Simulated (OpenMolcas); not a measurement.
**Multiconfigurational calculation for Cr³⁺**

Cr³⁺, among 5 point charges of −1.5 e at 1.75 Å, trigonal bipyramid (D3h), axial distortion 1.17, whose field is part of the energies. Computed at this level: state-averaged SS-CASPT2, IPEA shift 0.25, imaginary shift 0.1 hartree, closed shells 3s 3p correlated, active space 3 electrons in the shell 3d, basis ANO-RCC-VDZP, DKH2 scalar Hamiltonian, spin-orbit coupling by RASSI with atomic mean-field integrals (OpenMolcas).

## Input file
```
&GATEWAY
Coord
1

Cr 0.0 0.0 0.0
Basis=ANO-RCC-VDZP
Group=NoSym
NoMove
AngMom=0.0 0.0 0.0
AMFI
XField
5 Angstrom 0
1.750000 0.000000 0.000000 -1.500000
-0.875000 1.515544 0.000000 -1.500000
-0.875000 -1.515544 0.000000 -1.500000
0.000000 0.000000 2.047500 -1.500000
0.000000 0.000000 -2.047500 -1.500000
&SEWARD
&RASSCF
FileOrb=start.orb
Symmetry=1
Spin=4
nActEl=3 0 0
Inactive=9
Ras2=5
CIRoot=10 10 1
SDav=10
CIMx=300
Iter=120 100
PrWF=0.3
OrbListing=Nothing
MaxOrb=0
>>> COPY $Project.JobIph JOB001
&RASSCF
FileOrb=start.orb
Symmetry=1
Spin=2
nActEl=3 0 0
Inactive=9
Ras2=5
CIRoot=40 40 1
SDav=40
CIMx=300
Iter=120 100
PrWF=0.3
OrbListing=Nothing
MaxOrb=0
>>> COPY $Project.JobIph JOB002
&RASSI
NrOfJobIphs=2 10 40
1 2 3 4 5 6 7 8 9 10
1 2 3 4 5 6 7 8 9 10 11 12 13 14 15 16 17 18 19 20 21 22 23 24 25 26 27
28 29 30 31 32 33 34 35 36 37 38 39 40
IphNames
JOB001
JOB002
EJob
SpinOrbit
DIPRint=1.0
SOCoupling=1000.0
Subsets=2
Property=9
'ANGMOM' 1 'ANGMOM' 2 'ANGMOM' 3 'MLTPL  1' 1 'MLTPL  1' 2 'MLTPL  1' 3
'AMFI' 1 'AMFI' 2 'AMFI' 3
SOProperty=3
'ANGMOM' 1 'ANGMOM' 2 'ANGMOM' 3
>>> COPY JOB001 $Project.JobIph
&CASPT2
Multistate=10 1 2 3 4 5 6 7 8 9 10
NoMult
Frozen=5
IPEA=0.25
Imaginary=0.1
MaxIter=60
WThr=0.0 0.3 0.05
PrWF=0.5
NoMix
>>> COPY JOB002 $Project.JobIph
&CASPT2
Multistate=40 1 2 3 4 5 6 7 8 9 10 11 12 13 14 15 16 17 18 19 20 21 22
23 24 25 26 27 28 29 30 31 32 33 34 35 36 37 38 39 40
NoMult
Frozen=5
IPEA=0.25
Imaginary=0.1
MaxIter=60
WThr=0.0 0.3 0.05
PrWF=0.5
NoMix
```

The file start.orb holds starting orbitals from an earlier step. A driver script formed the levels outside the program, from RASSI's spin-orbit matrix and the CASPT2 energies (for multi-state variants, the effective Hamiltonian), averaged over the components of each term or state. The log and the time are those of the CASPT2 step.

Launched with:
```bash
OMP_NUM_THREADS=1 MOLCAS_MEM=1689 MOLCAS_PROJECT=a pymolcas a.inp > a.log  # once for each step of the input, in one work folder
```

## The program's output (extracts)
```
--- CASPT2 ---
Orbital specifications:
      -----------------------

      Symmetry species                           1
                                                 a
      Frozen orbitals                            5
      Inactive orbitals                          4
      Active orbitals                            5
      Secondary orbitals                        20
      Deleted orbitals                           0
      Number of basis functions                 34
Type of calculation                        SS-CASPT2
      Fock operator                              state-specific
      IPEA shift                                 0.25
      Real shift                                 0.00
      Imaginary shift                            0.10
      The input orbitals will be transformed to quasi-canonical
Reference energy:       -1054.1883944986
      E2 (Non-variational):      -0.2572183426
      Shift correction:          -0.0000853033
      E2 (Variational):          -0.2573036458
      Total energy:           -1054.4456981444
      Residual norm:              0.0000002632
      Reference weight:           0.95859
      Contributions to the CASPT2 correlation energy
      Active & Virtual Only:         -0.0167184066
      One Inactive Excited:          -0.1119579477
      Two Inactive Excited:          -0.1285419883
Reference energy:       -1054.1883944893
      E2 (Non-variational):      -0.2563873654
      Shift correction:          -0.0000829584
      E2 (Variational):          -0.2564703238
      Total energy:           -1054.4448648131
      Residual norm:              0.0000002051
      Reference weight:           0.95898
      Contributions to the CASPT2 correlation energy
      Active & Virtual Only:         -0.0164350468
      One Inactive Excited:          -0.1114345249
      Two Inactive Excited:          -0.1285177938
::    CASPT2 Root  1     Total energy:  -1054.44569814
::    CASPT2 Root  2     Total energy:  -1054.44486481
::    CASPT2 Root  3     Total energy:  -1054.43264997
::    CASPT2 Root  4     Total energy:  -1054.43265007
::    CASPT2 Root  5     Total energy:  -1054.43084287
::    CASPT2 Root  6     Total energy:  -1054.43085694
::    CASPT2 Root  7     Total energy:  -1054.42421861
::    CASPT2 Root  8     Total energy:  -1054.37022421
::    CASPT2 Root  9     Total energy:  -1054.36665114
::    CASPT2 Root 10     Total energy:  -1054.36665205
--- CASPT2 ---
Orbital specifications:
      -----------------------

      Symmetry species                           1
                                                 a
      Frozen orbitals                            5
      Inactive orbitals                          4
      Active orbitals                            5
      Secondary orbitals                        20
      Deleted orbitals                           0
      Number of basis functions                 34
Type of calculation                        SS-CASPT2
      Fock operator                              state-specific
      IPEA shift                                 0.25
      Real shift                                 0.00
      Imaginary shift                            0.10
      The input orbitals will be transformed to quasi-canonical
Reference energy:       -1054.1036464985
      E2 (Non-variational):      -0.2679976448
      Shift correction:          -0.0001079607
      E2 (Variational):          -0.2681056055
      Total energy:           -1054.3717521041
      Residual norm:              0.0000002940
      Reference weight:           0.95477
      Contributions to the CASPT2 correlation energy
      Active & Virtual Only:         -0.0210886794
      One Inactive Excited:          -0.1158803830
      Two Inactive Excited:          -0.1310285824
Reference energy:       -1054.1036464985
      E2 (Non-variational):      -0.2679986102
      Shift correction:          -0.0001079732
      E2 (Variational):          -0.2681065835
      Total energy:           -1054.3717530819
      Residual norm:              0.0000002943
      Reference weight:           0.95477
      Contributions to the CASPT2 correlation energy
      Active & Virtual Only:         -0.0210882509
      One Inactive Excited:          -0.1158817452
      Two Inactive Excited:          -0.1310286141
::    CASPT2 Root  1     Total energy:  -1054.37175210
::    CASPT2 Root  2     Total energy:  -1054.37175308
::    CASPT2 Root  3     Total energy:  -1054.37412194
::    CASPT2 Root  4     Total energy:  -1054.37222972
::    CASPT2 Root  5     Total energy:  -1054.37224486
::    CASPT2 Root  6     Total energy:  -1054.36971199
::    CASPT2 Root  7     Total energy:  -1054.36979200
::    CASPT2 Root  8     Total energy:  -1054.36192687
::    CASPT2 Root  9     Total energy:  -1054.36191118
::    CASPT2 Root 10     Total energy:  -1054.35109644
::    CASPT2 Root 11     Total energy:  -1054.34751883
::    CASPT2 Root 12     Total energy:  -1054.34751739
::    CASPT2 Root 13     Total energy:  -1054.34694702
::    CASPT2 Root 14     Total energy:  -1054.34717543
::    CASPT2 Root 15     Total energy:  -1054.33525134
::    CASPT2 Root 16     Total energy:  -1054.33525436
::    CASPT2 Root 17     Total energy:  -1054.33284429
::    CASPT2 Root 18     Total energy:  -1054.33280331
::    CASPT2 Root 19     Total energy:  -1054.33992899
::    CASPT2 Root 20     Total energy:  -1054.33994578
::    CASPT2 Root 21     Total energy:  -1054.33662334
::    CASPT2 Root 22     Total energy:  -1054.32198256
::    CASPT2 Root 23     Total energy:  -1054.32182581
::    CASPT2 Root 24     Total energy:  -1054.33486274
::    CASPT2 Root 25     Total energy:  -1054.33486226
::    CASPT2 Root 26     Total energy:  -1054.33301662
::    CASPT2 Root 27     Total energy:  -1054.31709270
::    CASPT2 Root 28     Total energy:  -1054.31707652
::    CASPT2 Root 29     Total energy:  -1054.27784039
::    CASPT2 Root 30     Total energy:  -1054.27778241
```

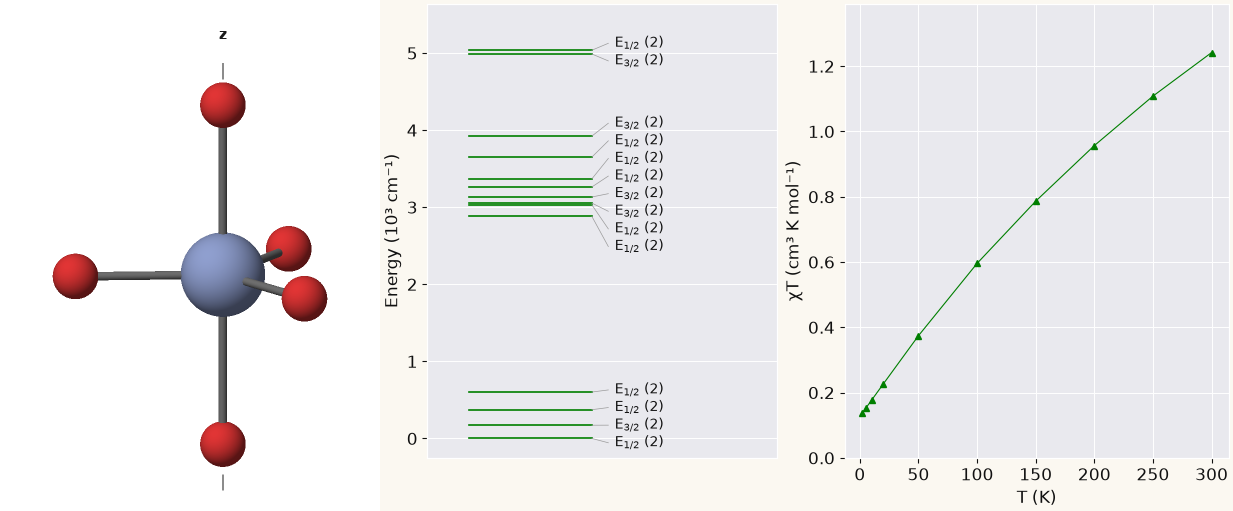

*Cr³⁺ (3d³) among 5 point charges of −1.5 e at 1.75 Å, arranged as: trigonal bipyramid (D3h), axial distortion 1.17, with its levels and susceptibility. Labels give the representation in O, Td, D4 or D3 as the site allows (double group for half-integer spin) where it could be assigned and, in brackets, the degeneracy; spin-free states, where drawn, share the zero of the spin-orbit levels. Powder susceptibility by Van Vleck's formula.*

The ground level is E₁/₂, a Kramers doublet, 100 % from states of spin multiplicity 4. Its principal g values are 0.01, 0.01 and 2.01, easy-axis. The next level lies at 172 cm⁻¹ (E₃/₂). χT is 0.137 cm³ K mol⁻¹ at 2 K and 1.24 at 300 K, an effective moment of 3.15 μB.

## Key numbers

| quantity | value |
| --- | --- |
| outcome | converged |
| energy of the lowest spin-free term | −1054.44528 hartree |
| energy of the lowest spin-orbit level | −1054.44679 hartree |
| CASPT2 correlation energy | −0.2569 hartree |
| largest spread among components of a term | 182.9 cm⁻¹ |
| lowest reference weight | 0.948 |
| hardware | 1 CPU thread, shared host |
| wall time | 4.7 s |

## Notes

The components of ⁴E, which symmetry makes degenerate, are split by 183 cm⁻¹ in CASPT2, and those of 1 more by over 50 cm⁻¹. This is an artefact; the levels of such states rest on averages and are uncertain by about as much. Caveats: point charges lack covalency, field too small at true ligand charges.
